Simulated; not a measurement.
# CH2+ (doublet): correlated methods under varied settings at distance C1–H2 = 2.957 Å

Aim: run CH2+ (doublet) at one geometry under a spread of methods and options, and see what each costs and gives.

Method: the settings change from run to run; program: unnamed code, Gaussian basis.

19 further runs of the same task are left out: 14 that didn't finish, 5 set aside as unsound or not needed.

## (1) The system

The geometry derives from a PBE0/def2-TZVP stationary point (not a proven minimum). One bond is set to the value named and the two fragments are kept rigid.

3 atoms, charge 1, spin multiplicity 2.

Atoms are counted from 1 here; the program's logs count them from 0.

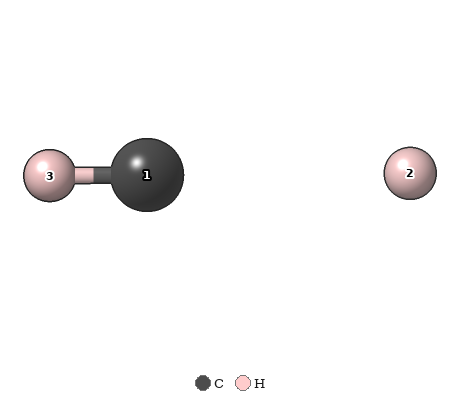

The structure; carbon dark grey, hydrogen pink; atoms are numbered from 1 in the order of the file.

As a file:

```xyz
3
CH2
C     0.0000    0.0000    0.6212
H     0.0000    0.0000   -2.3358
H     0.0000    0.0000    1.7147
```

## (2) MP2 on ROHF/aug-cc-pVDZ

Contents of in.yaml:

```yaml
crystal:
  periodic: [false, false, false]
  atoms:
    - {symbol: C, position_ang: [0.000000, 0.000000, 0.621154]}
    - {symbol: H, position_ang: [0.000000, 0.000000, -2.335846]}
    - {symbol: H, position_ang: [0.000000, 0.000000, 1.714691]}
basis:
  gaussian: {orbitals: aug-cc-pVDZ}
total_charge: 1
magnetization: {spin_polarized: false, initial_magnetization: 1}
correlation: {method: mp2, electrons: outside_noble_gas}
scf: {lower_state_search: light}
```

The run is started by

```
$ dft run in.yaml --threads 1 --pin off --events-out ev --progress --plain --max-ram 2393MiB
```

What it wrote:

```text
Functional definition: HF
  name "HF"
  cite "Fock, Z. Phys. 61, 126 (1930) doi:10.1007/BF01340294"
  parent pbe
  exchange = exact_x
  correlation = 0
408 factors; integrals over basis functions are off by at most 5.8e-4 eV
mean field evaluation 1: about -1041.4554 eV, gradient 1.6e1 eV
mean field evaluation 2: about -1041.4554 eV, gradient 1.6e1 eV
mean field evaluation 4: about -1044.4207 eV, gradient 1.1e1 eV
mean field evaluation 8: about -1044.9025 eV, gradient 7.3e-1 eV
mean field evaluation 16: about -1041.4554 eV, gradient 1.6e1 eV
mean field -1044.90476310 eV, -38.3995417820 hartree, gradient 2.4e-6 eV, S^2 0.750000; 3 other end points of the search recorded, 0 dependent functions left out
mean field evaluation 32: about -1042.8123 eV, gradient 3.5e0 eV
unrestricted determinant -1044.90746204 eV, -38.3996409661 hartree, S^2 1.7109
1 core orbitals not correlated: weight in the atoms' cores, before any rotation towards them, 1.000 or more for the frozen orbitals, at most 0.000 for the correlated occupied ones
reference -1044.90476310 eV, -38.3995417820 hartree; 3, 2 occupied and 37, 38 virtual orbitals, 408 factors
second order -1.89312173 eV of doubles, -0.00018064 eV of singles
Total energy: -1046.79806547 eV, -38.4691193608 hartree
```

Run time: 0.24 s. Hardware: 1 thread of Intel Xeon at 2.60GHz, shared host.

## (3) CCSD(T) on ROHF/pcseg-2

in.yaml, as its differences from that of step 2:

```diff
@@ -7,6 +7,6 @@
 basis:
-  gaussian: {orbitals: aug-cc-pVDZ}
+  gaussian: {orbitals: pcseg-2}
 total_charge: 1
 magnetization: {spin_polarized: false, initial_magnetization: 1}
-correlation: {method: mp2, electrons: outside_noble_gas}
-scf: {lower_state_search: light}
+correlation: {method: ccsd_t, electrons: outside_noble_gas, diis_vectors: 4}
+accuracy: high
```

Launched as before.

What it wrote, cut to the lines that bear on the results:

```text
Functional definition: HF
  name "HF"
  cite "Fock, Z. Phys. 61, 126 (1930) doi:10.1007/BF01340294"
  parent pbe
[...]
781 factors; integrals over basis functions are off by at most 3.1e-9 eV
[...]
mean field -1045.04453194 eV, -38.4046781922 hartree, gradient 4.6e-8 eV, S^2 0.750000; 5 other end points of the search recorded, 0 dependent functions left out
[...]
determinant -1045.04453194 eV, -38.4046781922 hartree, with singles and doubles -1048.16595542 eV, -38.5193883894 hartree
determinant -1042.88134848 eV, -38.3251826661 hartree, with singles and doubles -1047.07965550 eV, -38.4794676037 hartree
determinant -1044.95848787 eV, -38.4015161311 hartree, with singles and doubles -1048.17141338 eV, -38.5195889656 hartree
determinant -1044.95848787 eV, -38.4015161311 hartree, with singles and doubles -1048.09247493 eV, -38.5166880312 hartree
determinant -1045.04453194 eV, -38.4046781922 hartree, with singles and doubles -1048.09146712 eV, -38.5166509949 hartree
unrestricted determinant -1045.34547536 eV, -38.4157376590 hartree, S^2 1.2846
1 core orbitals not correlated: weight in the atoms' cores, before any rotation towards them, 1.000 or more for the frozen orbitals, at most 0.000 for the correlated occupied ones
reference -1045.04453194 eV, -38.4046781922 hartree; 3, 2 occupied and 54, 55 virtual orbitals, 781 factors
second order -2.25164585 eV of doubles, -0.00018387 eV of singles
cycle   1  -3.04693546 eV  change   -2.8e-7 eV  update   2.2e-6
[...]
cycle  16  -3.04693499 eV  change   6.0e-11 eV  update  5.3e-10
perturbative correction -0.05711254 eV, -0.0020988470 hartree
Total energy: -1048.14857947 eV, -38.5187498349 hartree
```

It took 5.5 s on 1 thread of Intel Xeon at 2.60GHz, shared host; peak memory 0.27 GiB.

From the report: correlation -3.1040 eV; T1 0.009; largest double amplitude 0.11.

## (4) CCSDT(Q)/def2-SVPD

Contents of in.yaml:

```yaml
crystal:
  periodic: [false, false, false]
  atoms:
    - {symbol: C, position_ang: [0.000000, 0.000000, 0.621154]}
    - {symbol: H, position_ang: [0.000000, 0.000000, -2.335846]}
    - {symbol: H, position_ang: [0.000000, 0.000000, 1.714691]}
basis:
  gaussian: {orbitals: def2-SVPD, point_charges: [{charge: -1.00, position_ang: [4.862, -0.661, -0.903]}]}
total_charge: 1
magnetization: {spin_polarized: true, initial_magnetization: 1}
hamiltonian: {xc: {name: PBE}}
correlation: {method: ccsdt_q, electrons: outside_noble_gas}
```

Same command.

What it wrote, cut to the lines that bear on the results:

```text
Functional definition: PBE
  name "PBE"
  cite "Perdew, Burke & Ernzerhof, Phys. Rev. Lett. 77, 3865 (1996) doi:10.1103/PhysRevLett.77.3865"
  parent pbe
[...]
589 factors; integrals over basis functions are off by at most 1.5e-7 eV
[...]
mean field -1050.68387764 eV, -38.6119203241 hartree, gradient 1.4e-6 eV, S^2 0.928817; 17 other end points of the search recorded, 0 dependent functions left out
1 core orbitals not correlated: weight in the atoms' cores, before any rotation towards them, 1.000 or more for the frozen orbitals, at most 0.000 for the correlated occupied ones
reference -1045.37593036 eV, -38.4168568595 hartree; 3, 2 occupied and 32, 33 virtual orbitals, 589 factors
second order -2.22343195 eV of doubles, -0.54350004 eV of singles
cycle   1  -2.70195734 eV  change   -7.2e-1 eV  update   8.6e-2
[...]
cycle  55  -3.94686232 eV  change   -1.7e-7 eV  update   2.2e-7
perturbative correction -0.00298077 eV, -0.0001095413 hartree
WARN: these amplitudes may be one of several solutions (largest doubles amplitude 0.16, level shift 10.04 eV)
Total energy: -1049.32577345 eV, -38.5620109157 hartree
```

Run time: 16 s. Hardware: 1 thread of Intel Xeon at 2.60GHz, shared host.

From the report: ⟨S²⟩ of the determinant 0.929 (pure doublet: 0.75); correlation -3.9498 eV; T1 0.266; largest double amplitude 0.16. The orbitals are Kohn-Sham ones, so correlation energy and T1 don't compare with those on Hartree-Fock orbitals. The report flags that the cluster equations may have other roots.

## (5) BCCD on UHF/pcseg-2

Contents of in.yaml:

```yaml
crystal:
  periodic: [false, false, false]
  atoms:
    - {symbol: C, position_ang: [0.000000, 0.000000, 0.621154]}
    - {symbol: H, position_ang: [0.000000, 0.000000, -2.335846]}
    - {symbol: H, position_ang: [0.000000, 0.000000, 1.714691]}
basis:
  gaussian: {orbitals: pcseg-2}
total_charge: 1
magnetization: {spin_polarized: true, initial_magnetization: 1}
correlation: {method: bccd, electrons: outside_noble_gas}
accuracy: high
output: {forces: true}
```

Launched as before.

What it wrote, cut to the lines that bear on the results:

```text
Functional definition: HF
  name "HF"
  cite "Fock, Z. Phys. 61, 126 (1930) doi:10.1007/BF01340294"
  parent pbe
[...]
781 factors; integrals over basis functions are off by at most 3.1e-9 eV
[...]
mean field -1045.34547536 eV, -38.4157376590 hartree, gradient 2.3e-8 eV, S^2 1.284640; 16 other end points of the search recorded, 0 dependent functions left out
determinant -1045.34547536 eV, -38.4157376590 hartree, with singles and doubles -1048.02442004 eV, -38.5141870600 hartree
determinant -1045.05229809 eV, -38.4049635930 hartree, with singles and doubles -1047.17162278 eV, -38.4828473388 hartree
determinant -1043.86431087 eV, -38.3613058679 hartree, with singles and doubles -1046.64434945 eV, -38.4634704011 hartree
determinant -1043.70488263 eV, -38.3554469881 hartree, with singles and doubles -1046.42815472 eV, -38.4555253913 hartree
[...]
1 core orbitals not correlated: weight in the atoms' cores, before any rotation towards them, 1.000 or more for the frozen orbitals, at most 0.000 for the correlated occupied ones
reference -1045.34547536 eV, -38.4157376590 hartree; 3, 2 occupied and 54, 55 virtual orbitals, 781 factors
second order -1.84086766 eV of doubles, -0.00000000 eV of singles
cycle   1  -2.74064879 eV  change   -2.7e-1 eV  update   3.3e-2
[...]
cycle  52  -2.74377991 eV  change   2.3e-10 eV  update  4.5e-10
[...]
WARN: the results are in doubt because the forces break the atoms' symmetry
Total energy: -1048.08925528 eV, -38.5165697110 hartree
Atom 0 at     0.000000     0.000000     0.621154 Å, force     0.000547    -0.000000    -0.986475 eV/Å
Atom 1 at     0.000000     0.000000    -2.335846 Å, force    -0.000148    -0.000000    -0.074742 eV/Å
Atom 2 at     0.000000     0.000000     1.714691 Å, force    -0.000399     0.000000     1.061217 eV/Å
Dipole moment:    -0.000002     0.000000     0.628752 e Å
In doubt: the forces break the atoms' symmetry
```

It took 17 s on 1 thread of Intel Xeon at 2.60GHz, shared host; peak memory 0.47 GiB.

From the report: ⟨S²⟩ of the determinant 1.285 (pure doublet: 0.75); correlation -2.7438 eV; largest double amplitude 0.11. The determinant is far from a pure spin state, so its energy mixes those of several spin states (harmless only where they are near-degenerate, as at dissociation). Mind the lines of doubt at the end of the log.

## (6) CCSDT(Q) on UHF/def2-SVPD

in.yaml, as its differences from that of step 5:

```diff
@@ -7,7 +7,6 @@
 basis:
-  gaussian: {orbitals: pcseg-2}
+  gaussian: {orbitals: def2-SVPD}
 total_charge: 1
 magnetization: {spin_polarized: true, initial_magnetization: 1}
-correlation: {method: bccd, electrons: outside_noble_gas}
-accuracy: high
+correlation: {method: ccsdt_q, electrons: outside_noble_gas, diis_vectors: 2}
 output: {forces: true}
```

Launched as before.

What it wrote, cut to the lines that bear on the results:

```text
Functional definition: HF
  name "HF"
  cite "Fock, Z. Phys. 61, 126 (1930) doi:10.1007/BF01340294"
  parent pbe
[...]
589 factors; integrals over basis functions are off by at most 1.5e-7 eV
[...]
mean field -1044.09540835 eV, -38.3697985437 hartree, gradient 2.3e-6 eV, S^2 1.306903; 15 other end points of the search recorded, 0 dependent functions left out
determinant -1044.09540835 eV, -38.3697985437 hartree, with singles and doubles -1046.39726322 eV, -38.4543901499 hartree
determinant -1043.90772027 eV, -38.3629011339 hartree, with singles and doubles -1045.73222989 eV, -38.4299506258 hartree
determinant -1042.66390189 eV, -38.3171916516 hartree, with singles and doubles -1045.17604835 eV, -38.4095113311 hartree
determinant -1042.49691417 eV, -38.3110549659 hartree, with singles and doubles -1044.98388880 eV, -38.4024495980 hartree
[...]
1 core orbitals not correlated: weight in the atoms' cores, before any rotation towards them, 1.000 or more for the frozen orbitals, at most 0.000 for the correlated occupied ones
reference -1044.09540835 eV, -38.3697985437 hartree; 3, 2 occupied and 32, 33 virtual orbitals, 589 factors
second order -1.53458765 eV of doubles, -0.00000000 eV of singles
cycle   1  -1.91859362 eV  change   -3.8e-1 eV  update   5.3e-2
[...]
cycle  14  -2.49518912 eV  change    3.0e-7 eV  update   9.3e-8
perturbative correction -0.00219744 eV, -0.0000807545 hartree
[...]
WARN: the results are in doubt because the forces break the atoms' symmetry
Total energy: -1046.59279491 eV, -38.4615758070 hartree
Atom 0 at     0.000000     0.000000     0.621154 Å, force     0.000787    -0.000000    -1.412677 eV/Å
Atom 1 at     0.000000     0.000000    -2.335846 Å, force    -0.000212     0.000000    -0.070787 eV/Å
Atom 2 at     0.000000     0.000000     1.714691 Å, force    -0.000575     0.000000     1.483464 eV/Å
Dipole moment:     0.000002     0.000000     0.611559 e Å
In doubt: the forces break the atoms' symmetry
```

Run time: 51 s. Hardware: 1 thread of Intel Xeon at 2.60GHz, shared host; peak memory 0.54 GiB.

From the report: ⟨S²⟩ of the determinant 1.307 (pure doublet: 0.75); correlation -2.4974 eV; T1 0.165; largest double amplitude 0.16. The determinant is far from a pure spin state, so its energy mixes those of several spin states (harmless only where they are near-degenerate, as at dissociation). The program marks this result as in doubt; its last lines say why.

## (7) All runs side by side

Where basis and cores are those of an earlier FCI/aug-cc-pVDZ run (-1047.7046 eV), and the state is the same kind, the miss against it is given. † marks a result that the program doubts.

```csv
level,correlated,functions,energy (eV),from FCI (meV),time
MP2 on ROHF/aug-cc-pVDZ,outside noble gas,41,-1046.7981,906.5,0.24 s
CCSD(T) on ROHF/pcseg-2,outside noble gas,58,-1048.1486,,5.5 s
"CCSDT(Q)/def2-SVPD (beside a point charge, on PBE orbitals) †",outside noble gas,36,-1049.3258,,16 s
BCCD on UHF/pcseg-2 †,outside noble gas,58,-1048.0893,,17 s
CCSDT(Q) on UHF/def2-SVPD †,outside noble gas,36,-1046.5928,,51 s
```

## (8) Outcome

```
quantity                              value
    runs                                  5
quickest    MP2 on ROHF/aug-cc-pVDZ, 0.24 s
 slowest  CCSDT(Q) on UHF/def2-SVPD †, 51 s
```

In words: Total energies in different bases, with other cores or another treatment of relativity can't be set against each other. CCSDT(Q) on UHF/def2-SVPD † took 211 times as long as MP2 on ROHF/aug-cc-pVDZ; the jobs differ in more than the method.
